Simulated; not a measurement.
# Band structure of MoS₂ by LDA+U, LDA and PBEsol

MoS₂ in the trigonal space group R3m, with a = 3.160 Å and c = 18.450 Å. The same cell and path were run with LDA+U, LDA and PBEsol. Each set has its zero at its own valence-band top.

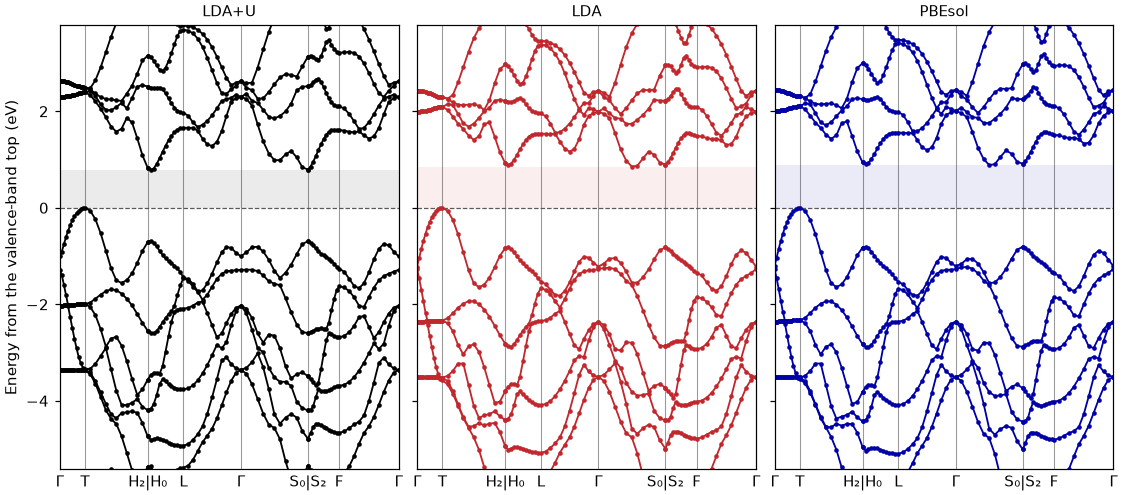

| functional | gap on the path (eV) | smallest vertical gap (eV) | valence top | conduction bottom |
| --- | --- | --- | --- | --- |
| LDA+U | 0.78 | 1.47 | T | between H₀ and L (about 8 % of the way from H₀) |
| LDA | 0.85 | 1.71 | T | between S₀ and Γ (about 50 % of the way from S₀) |
| PBEsol | 0.89 | 1.71 | T | between S₀ and Γ (about 50 % of the way from S₀) |

PBEsol gives the widest gap on this path, 0.89 eV, and LDA+U the narrowest, 0.78 eV: 0.11 eV apart. The place of a band edge changes with the functional, as the table shows. Spin–orbit coupling isn't included.

Unless a measurement is named, the values are calculated.

What the underlying runs cost (SCF, bands and DOS, MoS2, 3 atoms, k-mesh 10×10×10, cutoff 420 eV, dense mesh 18×18×18), all on 2 threads of Arm Neoverse V1, shared host:

| level | wall time |
| --- | --- |
| LDA | 36 s |
| LDA+U | 39 s |
| PBEsol | 36 s |
